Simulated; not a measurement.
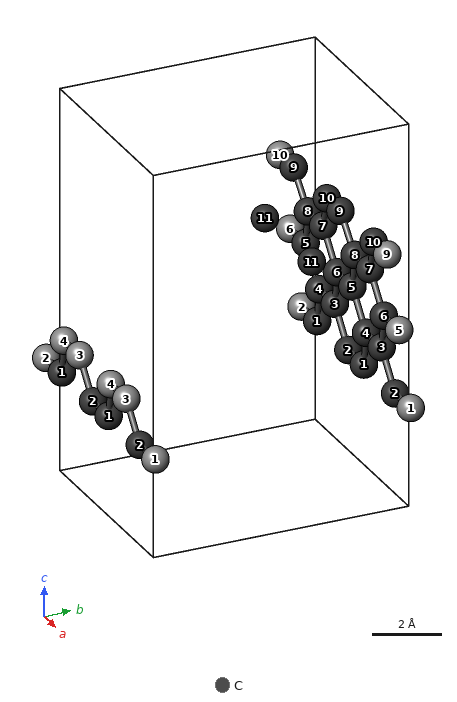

The structure as given in the input (ball-and-stick view of the 2 × 1 repeat of the cell, with the vacuum cut short, seen slightly off an axis; neighbours outside the cell are drawn fainter; atoms are numbered from 1 in the order of the input).

**C: geometry relaxation (part 1 of 2)**

- system: C (slab, 11 atoms in the cell)
- method: DFT PBE, scalar-relativistic, plane waves, PAW, PAW set soft_1, no spin polarisation

The structure derives from a Materials Project entry. The input holds or restrains some coordinates. Figures and captions count atoms from 1; the log counts them from 0 in places.

Input
```yaml
crystal:
  lattice:
    - [4.2718357708, 0.0, 0.0]
    - [-2.1359178854, 8.6110540238, 0.0]
    - [0.0, 0.0, 20.2788004813]
  atoms:
    - { symbol: C, position: [0.1564123854, 0.9794914374, 0.1972503257] }
    - { symbol: C, position: [0.823079052, 0.9794914374, 0.1972503257] }
    - { symbol: C, position: [0.646158104, 0.9589828748, 0.2574344554] }
    - { symbol: C, position: [0.3128247708, 0.9589828748, 0.2574344554] }
    - { symbol: C, position: [0.1338042252, 0.9383827949, 0.3175270426] }
    - { symbol: C, position: [0.8045778963, 0.9383825959, 0.3175270455] }
    - { symbol: C, position: [0.6222260098, 0.9176685708, 0.3778997975] }
    - { symbol: C, position: [0.2954418906, 0.9176685766, 0.3778997213] }
    - { symbol: C, position: [0.0947392957, 0.8987953138, 0.4329048587] }
    - { symbol: C, position: [0.8040522437, 0.8987946148, 0.4329053136] }
    - { symbol: C, position: [0.8447392957, 1.6487953138, 0.4250153005] }
basis:
  ecutwfc: 420
kpoints:
  mp_grid: { grid: [7, 3, 1] }
hamiltonian:
  xc: pbe
  pseudopotentials: { kind: paw, paw: { folder: soft_1 } }
scf:
  occupations: { method: gaussian, width: 0.1 }
output:
  forces: true
  eigenvalues: true
relax:
  adjacent_minimum: "off"
  f_tol: 0.025
  max_steps: 16
  constraints: [{ sites: [0, 1, 2, 3, 4, 5, 6, 7, 8, 9] }, { sites: [10], fix: xy }]
efield:
  axis: 3
  dipole_correction: true
  ramp_width: 0.04
```

Hardware: 2 threads of AMD EPYC (Zen 5), 32 GiB of memory available, shared host.

Launched with:
```bash
dft run input.yaml --threads 2 --pin off --max-ram 6144MiB --backend cpu --events-out ev --progress --plain --runs-dir out
```

Log
```
Engine: dft, x86_64-unknown-linux-gnu
Pseudopotentials: kind: paw
Pseudopotential: C, paw, valence charge 4, recommended cutoff 420 eV (normal), [file]
Functional definition: PBE
  parameter kappa = 0.804
  parameter beta = 0.06672455060314922
  exchange = pbe_x(kappa = kappa, mu = beta*pi^2/3)
  correlation = pbe_c(beta = beta)
Crystal: 11 atoms, lattice volume = 745.956 Å³
Basis set: ecut = 420 eV, 14525 PW (Γ), exchange–correlation on 60×120×288 points (8 copies of the dense FFT grid, shifted against one another)
Bands: 33, of which v1, the nominal top of the filled ones, is band 22 counted from 1 (21 counted from 0)
Symmetry: 1 space group operations
Space group: P1 (ITA 1), of the structure as read, at distance tolerance 9.1e-5 Å
k-points: 11 of 21 (time reversal used)
Non-local potential: C, projectors of the file, l = 0: 2, l = 1: 2, l = 2: 1
PAW form: soft (Blöchl's): semilocal exchange-correlation on the pseudo side does not see the compensation charge
PAW one-centre angular grid: C, 110 points (default); XC on 64 Gauss nodes
Initial density: superposition of atomic densities (neutral atoms: chi_scale 0, normalization atom)
Initial wavefunctions: pseudopotential atomic-orbital guess
Functional: x = pbe(κ = 0.804, μ = 0.2195149727645171), c = pbe(β = 0.06672455060314922)
SCF iter   1: F=—  HF=-2752.175536 eV  |F-HF|=—  |Δ(HF+E_count)|=         —  Δρ=5.38e-2  dr2=4.41e1  ethr=3.10e-3  p=0.000 e·Å  D=1.33e-7 V/Å  ΔV_dip=-0.00 eV  dr2_dipole=2.87e0  V_vac-E_F(+/−)=7.45/7.45 eV  ⟨swp⟩=9.3  Hψ=2140  notcnv=0  defer=7
efield: sawtooth ramp at fractional position 0.7951 (placed from the atoms, in the widest stretch of the axis that holds none; the zero of the levels goes with the place), width 0.0400; the density the first Hamiltonian is built on has a dipole p = 0.000 e·Å; the dipole correction subtracts the counter field D = 1.33e-7 V/Å, which shifts the + side's vacuum level by -0.00 eV against the − side's; the planar-averaged density in the ramp window peaks in size at 2.7e-7 e/Å³
preconditioner: auto → LDOS  [metal: Δε(μ)=0.081 eV  Ē_g=11.263 eV  σ=0.100 eV  W_gap=0.43  n_scr=58 (ndim 8)  ℏωp=8.3 eV  f_vac=0.746  D(μ)=5.48/eV (n_scr^D=16)  β→1.0]
SCF iter   2: F=—  HF=-2749.724436 eV  |F-HF|=—  |Δ(HF+E_count)|=    2.45e0  Δρ=6.70e-2  dr2=1.08e2  ethr=3.10e-3  p=0.194 e·Å  D=4.71e-2 V/Å  ΔV_dip=-0.96 eV  dr2_dipole=1.15e1  V_vac-E_F(+/−)=6.10/7.05 eV  ⟨swp⟩=3.8  Hψ=1054  notcnv=0  defer=51  recentre
SCF iter   3: F=—  HF=-2744.881624 eV  |F-HF|=—  |Δ(HF+E_count)|=    4.84e0  Δρ=2.67e-2  dr2=1.57e1  ethr=3.10e-3  p=0.130 e·Å  D=3.16e-2 V/Å  ΔV_dip=-0.64 eV  dr2_dipole=1.05e0  V_vac-E_F(+/−)=5.97/6.62 eV  ⟨swp⟩=3.2  Hψ=919  notcnv=0  defer=48
SCF iter   4: F=—  HF=-2743.219660 eV  |F-HF|=—  |Δ(HF+E_count)|=    1.66e0  Δρ=6.09e-3  dr2=4.62e-1  ethr=3.10e-3  p=0.137 e·Å  D=3.31e-2 V/Å  ΔV_dip=-0.67 eV  dr2_dipole=4.47e-2  V_vac-E_F(+/−)=5.55/6.22 eV  ⟨swp⟩=2.0  Hψ=730  notcnv=0  defer=51
SCF iter   5: F=—  HF=-2743.179719 eV  |F-HF|=—  |Δ(HF+E_count)|=   3.99e-2  Δρ=3.49e-3  dr2=2.17e-1  ethr=1.05e-3  p=0.147 e·Å  D=3.57e-2 V/Å  ΔV_dip=-0.72 eV  dr2_dipole=3.41e-2  V_vac-E_F(+/−)=5.51/6.24 eV  ⟨swp⟩=2.2  Hψ=533  notcnv=0  defer=51
SCF iter   6: F=—  HF=-2743.181191 eV  |F-HF|=—  |Δ(HF+E_count)|=   1.47e-3  Δρ=2.33e-3  dr2=1.09e-1  ethr=4.92e-4  p=0.136 e·Å  D=3.30e-2 V/Å  ΔV_dip=-0.67 eV  dr2_dipole=1.44e-2  V_vac-E_F(+/−)=5.49/6.16 eV  ⟨swp⟩=1.0  Hψ=350  notcnv=0  defer=51
SCF iter   7: F=—  HF=-2743.179282 eV  |F-HF|=—  |Δ(HF+E_count)|=   1.91e-3  Δρ=1.70e-3  dr2=3.48e-2  ethr=2.47e-4  p=0.134 e·Å  D=3.25e-2 V/Å  ΔV_dip=-0.66 eV  dr2_dipole=2.60e-3  V_vac-E_F(+/−)=5.43/6.09 eV  ⟨swp⟩=1.0  Hψ=311  notcnv=0  defer=51
SCF iter   8: F=—  HF=-2743.177721 eV  |F-HF|=—  |Δ(HF+E_count)|=   1.56e-3  Δρ=5.52e-4  dr2=3.42e-3  ethr=7.90e-5  p=0.136 e·Å  D=3.29e-2 V/Å  ΔV_dip=-0.67 eV  dr2_dipole=3.66e-5  V_vac-E_F(+/−)=5.43/6.10 eV  ⟨swp⟩=1.1  Hψ=312  notcnv=0  defer=51
SCF iter   9: F=—  HF=-2743.177577 eV  |F-HF|=—  |Δ(HF+E_count)|=   1.45e-4  Δρ=2.35e-4  dr2=5.70e-4  ethr=7.76e-6  p=0.135 e·Å  D=3.27e-2 V/Å  ΔV_dip=-0.66 eV  dr2_dipole=5.99e-6  V_vac-E_F(+/−)=5.44/6.10 eV  ⟨swp⟩=1.7  Hψ=384  notcnv=0  defer=51
SCF iter  10: F=—  HF=-2743.177558 eV  |F-HF|=—  |Δ(HF+E_count)|=   1.90e-5  Δρ=1.30e-4  dr2=1.62e-4  ethr=1.30e-6  p=0.134 e·Å  D=3.25e-2 V/Å  ΔV_dip=-0.66 eV  dr2_dipole=3.39e-6  V_vac-E_F(+/−)=5.44/6.10 eV  ⟨swp⟩=2.3  Hψ=515  notcnv=0  defer=51
SCF iter  11: F=—  HF=-2743.177568 eV  |F-HF|=—  |Δ(HF+E_count)|=   1.09e-5  Δρ=7.73e-5  dr2=5.62e-5  ethr=3.67e-7  p=0.133 e·Å  D=3.23e-2 V/Å  ΔV_dip=-0.66 eV  dr2_dipole=3.30e-6  V_vac-E_F(+/−)=5.44/6.10 eV  ⟨swp⟩=1.0  Hψ=316  notcnv=0  defer=51
SCF iter  12: F=-2743.177573 eV  HF=-2743.177571 eV  |F-HF|=1.12e-6  |Δ(HF+E_count)|=   2.89e-6  Δρ=1.14e-5  dr2=1.34e-6  ethr=3.55e-8  p=0.133 e·Å  D=3.23e-2 V/Å  ΔV_dip=-0.66 eV  dr2_dipole=2.95e-9  V_vac-E_F(+/−)=5.44/6.10 eV  ⟨swp⟩=22.6  Hψ=2868  notcnv=0
SCF 1 converged in 12 iterations: F = -2743.177573 eV  dr2 = 1.34e-6
  greatest PAW one-centre occupation: 0.774 electrons in one spin orbital (limit 2), on the C atom at site 10 (counted from 0), in its partial waves of l = 0
relax step   1: F+E_penalty+E_count = -2743.17757251 eV  Δ(F+E_penalty+E_count) = +0.000e0 eV  max|allowed force component| = 6.649e-1 eV/Å  Δτ_max = 0.0000 Å  (12 SCF iters, dr2 threshold 1.56e-5 eV, accepted)
Initial density: handed on by an earlier stage of this run
Initial wavefunctions: those handed on with the density
iter 1 solved again at ethr=1.76e-4 eV; its pass at ethr=3.10e-3 eV (dr2=7.74e-2 eV) is discarded
SCF iter   1: F=—  HF=-2743.288258 eV  |F-HF|=—  |Δ(HF+E_count)|=         —  Δρ=4.53e-3  dr2=7.61e-2  ethr=1.76e-4  p=0.133 e·Å  D=3.23e-2 V/Å  ΔV_dip=-0.66 eV  dr2_dipole=1.76e-3  V_vac-E_F(+/−)=5.45/6.11 eV  ⟨swp⟩=1.0  Hψ=1427  notcnv=0  defer=51
efield: sawtooth ramp at fractional position 0.7951 (handed on by an earlier solve), width 0.0400; the density the first Hamiltonian is built on has a dipole p = 0.133 e·Å; the dipole correction subtracts the counter field D = 3.23e-2 V/Å, which shifts the + side's vacuum level by -0.66 eV against the − side's; the planar-averaged density in the ramp window peaks in size at 4.9e-7 e/Å³
preconditioner: auto → LDOS  [metal: Δε(μ)=0.079 eV  Ē_g=11.049 eV  σ=0.100 eV  W_gap=0.41  n_scr=58 (ndim 8)  ℏωp=8.9 eV  f_vac=0.764  D(μ)=12.60/eV (n_scr^D=66)  β→1.0]
SCF iter   2: F=—  HF=-2743.294245 eV  |F-HF|=—  |Δ(HF+E_count)|=   5.99e-3  Δρ=3.65e-3  dr2=1.48e-1  ethr=1.73e-4  p=0.132 e·Å  D=3.19e-2 V/Å  ΔV_dip=-0.65 eV  dr2_dipole=1.16e-2  V_vac-E_F(+/−)=5.40/6.05 eV  ⟨swp⟩=2.0  Hψ=513  notcnv=0  defer=51
SCF iter   3: F=—  HF=-2743.284105 eV  |F-HF|=—  |Δ(HF+E_count)|=   1.01e-2  Δρ=7.35e-4  dr2=9.42e-3  ethr=1.73e-4  p=0.131 e·Å  D=3.18e-2 V/Å  ΔV_dip=-0.65 eV  dr2_dipole=3.15e-4  V_vac-E_F(+/−)=5.44/6.08 eV  ⟨swp⟩=1.0  Hψ=309  notcnv=0  defer=51
SCF iter   4: F=—  HF=-2743.284461 eV  |F-HF|=—  |Δ(HF+E_count)|=   3.56e-4  Δρ=5.60e-4  dr2=2.86e-3  ethr=2.14e-5  p=0.129 e·Å  D=3.13e-2 V/Å  ΔV_dip=-0.64 eV  dr2_dipole=9.56e-5  V_vac-E_F(+/−)=5.45/6.08 eV  ⟨swp⟩=1.2  Hψ=311  notcnv=0  defer=51
SCF iter   5: F=—  HF=-2743.284368 eV  |F-HF|=—  |Δ(HF+E_count)|=   9.35e-5  Δρ=2.80e-4  dr2=1.36e-3  ethr=6.51e-6  p=0.129 e·Å  D=3.12e-2 V/Å  ΔV_dip=-0.63 eV  dr2_dipole=8.88e-5  V_vac-E_F(+/−)=5.45/6.08 eV  ⟨swp⟩=1.0  Hψ=309  notcnv=0  defer=51
SCF iter   6: F=—  HF=-2743.284448 eV  |F-HF|=—  |Δ(HF+E_count)|=   8.09e-5  Δρ=1.64e-4  dr2=5.92e-4  ethr=3.10e-6  p=0.127 e·Å  D=3.09e-2 V/Å  ΔV_dip=-0.63 eV  dr2_dipole=6.14e-5  V_vac-E_F(+/−)=5.46/6.08 eV  ⟨swp⟩=1.0  Hψ=309  notcnv=0  defer=51
SCF iter   7: F=—  HF=-2743.284463 eV  |F-HF|=—  |Δ(HF+E_count)|=   1.42e-5  Δρ=4.12e-5  dr2=3.09e-5  ethr=1.35e-6  p=0.127 e·Å  D=3.07e-2 V/Å  ΔV_dip=-0.62 eV  dr2_dipole=3.26e-6  V_vac-E_F(+/−)=5.46/6.09 eV  ⟨swp⟩=1.0  Hψ=309  notcnv=0  defer=51
SCF iter   8: F=-2743.284466 eV  HF=-2743.284466 eV  |F-HF|=7.30e-8  |Δ(HF+E_count)|=   3.78e-6  Δρ=1.68e-5  dr2=3.25e-6  ethr=6.28e-8  p=0.126 e·Å  D=3.07e-2 V/Å  ΔV_dip=-0.62 eV  dr2_dipole=1.79e-7  V_vac-E_F(+/−)=5.46/6.09 eV  ⟨swp⟩=14.3  Hψ=1871  notcnv=0
SCF 2 converged in 8 iterations: F = -2743.284466 eV  dr2 = 3.25e-6
relax step   2: F+E_penalty+E_count = -2743.28446628 eV  Δ(F+E_penalty+E_count) = -1.069e-1 eV  max|allowed force component| = 4.207e-1 eV/Å  Δτ_max = 0.1950 Å  (8 SCF iters, dr2 threshold 2.76e-5 eV, accepted)
SCF iter   1: F=—  HF=-2743.342403 eV  |F-HF|=—  |Δ(HF+E_count)|=         —  Δρ=4.88e-3  dr2=8.35e-2  ethr=1.73e-3  p=0.126 e·Å  D=3.07e-2 V/Å  ΔV_dip=-0.62 eV  dr2_dipole=1.47e-4  V_vac-E_F(+/−)=5.47/6.09 eV  ⟨swp⟩=3.2  Hψ=977  notcnv=0  defer=50
efield: sawtooth ramp at fractional position 0.7951 (handed on by an earlier solve), width 0.0400; the density the first Hamiltonian is built on has a dipole p = 0.126 e·Å; the dipole correction subtracts the counter field D = 3.07e-2 V/Å, which shifts the + side's vacuum level by -0.62 eV against the − side's; the planar-averaged density in the ramp window peaks in size at 3.9e-7 e/Å³
preconditioner: auto → LDOS  [metal: Δε(μ)=0.066 eV  Ē_g=11.041 eV  σ=0.100 eV  W_gap=0.35  n_scr=58 (ndim 8)  ℏωp=8.9 eV  f_vac=0.763  D(μ)=12.65/eV (n_scr^D=66)  β→1.0]
SCF iter   2: F=—  HF=-2743.348692 eV  |F-HF|=—  |Δ(HF+E_count)|=   6.29e-3  Δρ=3.83e-3  dr2=1.23e-1  ethr=1.90e-4  p=0.125 e·Å  D=3.04e-2 V/Å  ΔV_dip=-0.62 eV  dr2_dipole=9.75e-3  V_vac-E_F(+/−)=5.43/6.05 eV  ⟨swp⟩=2.0  Hψ=655  notcnv=0  defer=54
SCF iter   3: F=—  HF=-2743.337807 eV  |F-HF|=—  |Δ(HF+E_count)|=   1.09e-2  Δρ=6.09e-4  dr2=5.16e-3  ethr=1.90e-4  p=0.125 e·Å  D=3.04e-2 V/Å  ΔV_dip=-0.62 eV  dr2_dipole=1.01e-4  V_vac-E_F(+/−)=5.46/6.08 eV  ⟨swp⟩=1.0  Hψ=309  notcnv=0  defer=54
SCF iter   4: F=—  HF=-2743.338594 eV  |F-HF|=—  |Δ(HF+E_count)|=   7.88e-4  Δρ=4.65e-4  dr2=2.07e-3  ethr=1.17e-5  p=0.124 e·Å  D=3.00e-2 V/Å  ΔV_dip=-0.61 eV  dr2_dipole=4.56e-5  V_vac-E_F(+/−)=5.47/6.08 eV  ⟨swp⟩=2.0  Hψ=322  notcnv=0  defer=54
SCF iter   5: F=—  HF=-2743.338530 eV  |F-HF|=—  |Δ(HF+E_count)|=   6.46e-5  Δρ=2.30e-4  dr2=7.71e-4  ethr=4.71e-6  p=0.123 e·Å  D=2.98e-2 V/Å  ΔV_dip=-0.60 eV  dr2_dipole=2.98e-5  V_vac-E_F(+/−)=5.47/6.08 eV  ⟨swp⟩=1.0  Hψ=309  notcnv=0  defer=54
SCF iter   6: F=—  HF=-2743.338591 eV  |F-HF|=—  |Δ(HF+E_count)|=   6.09e-5  Δρ=1.35e-4  dr2=3.14e-4  ethr=1.75e-6  p=0.122 e·Å  D=2.96e-2 V/Å  ΔV_dip=-0.60 eV  dr2_dipole=2.09e-5  V_vac-E_F(+/−)=5.48/6.08 eV  ⟨swp⟩=1.0  Hψ=309  notcnv=0  defer=54
SCF iter   7: F=—  HF=-2743.338620 eV  |F-HF|=—  |Δ(HF+E_count)|=   2.89e-5  Δρ=5.24e-5  dr2=4.32e-5  ethr=7.13e-7  p=0.121 e·Å  D=2.93e-2 V/Å  ΔV_dip=-0.59 eV  dr2_dipole=4.74e-6  V_vac-E_F(+/−)=5.48/6.08 eV  ⟨swp⟩=1.0  Hψ=309  notcnv=0  defer=54
SCF iter   8: F=-2743.338622 eV  HF=-2743.338621 eV  |F-HF|=1.50e-6  |Δ(HF+E_count)|=   9.79e-7  Δρ=1.76e-5  dr2=3.06e-6  ethr=2.51e-8  p=0.121 e·Å  D=2.93e-2 V/Å  ΔV_dip=-0.59 eV  dr2_dipole=1.53e-7  V_vac-E_F(+/−)=5.49/6.08 eV  ⟨swp⟩=13.2  Hψ=1911  notcnv=0
SCF 3 converged in 8 iterations: F = -2743.338622 eV  dr2 = 3.06e-6
relax step   3: F+E_penalty+E_count = -2743.33862221 eV  Δ(F+E_penalty+E_count) = -5.416e-2 eV  max|allowed force component| = 1.297e-1 eV/Å  Δτ_max = 0.1950 Å  (8 SCF iters, dr2 threshold 1.11e-5 eV, accepted)
```

Time and hardware: the PBE relaxation behind this (11 atoms in its input) took 19 s of wall time on 2 threads of AMD EPYC 9R45 (Zen 5). The machine was shared, so the time is rough. The program was a development build.
